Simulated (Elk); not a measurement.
# Real and imaginary parts of ε for BaS

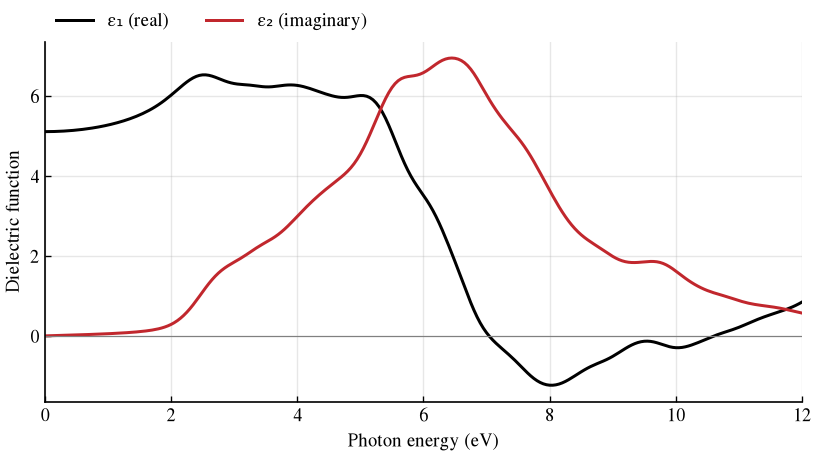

BaS (space group Fm3̄m, No. 225); a = 6.388 Å. The run used PBE in Elk, for independent particles, on a mesh of 11 × 11 × 11 k-points, with Lorentzian lines of 0.30 eV full width, widened afterwards by a Gaussian of 0.46 eV to dampen the ripples of the k-mesh.

The curve of ε₁ starts from ε∞ = 5.10, which gives a refractive index of 2.26 for light well below the gap. ε₂ is largest at 6.5 eV, where it reaches 6.95. Between 7.0 and 10.6 eV ε₁ is negative; at normal incidence a surface reflects 17 to 36 % of that light. The smallest vertical gap on the mesh is 2.35 eV.

Small bumps, above all near the onset, can be left over from the k-mesh. The attraction between electron and hole is left out; it would move strength to lower energies. Local fields are left out too. The gap of PBE is as a rule too small: direct transitions that show just above it here may need more energy in the real crystal.

Unless a measurement is named, the values are calculated.

Wall times in the study that this comes from, which may hold more runs than are used here (Elk, PBE, LAPW, BaS, 2 atoms, k-mesh 11×11×11), all on 4 threads of Arm Neoverse V1, shared host:

| run | wall time |
| --- | --- |
| SCF | 9 s |
| independent-particle spectrum | 2 s |

Each time is that of one step. Some steps read the files of earlier runs, which need not all be listed here.
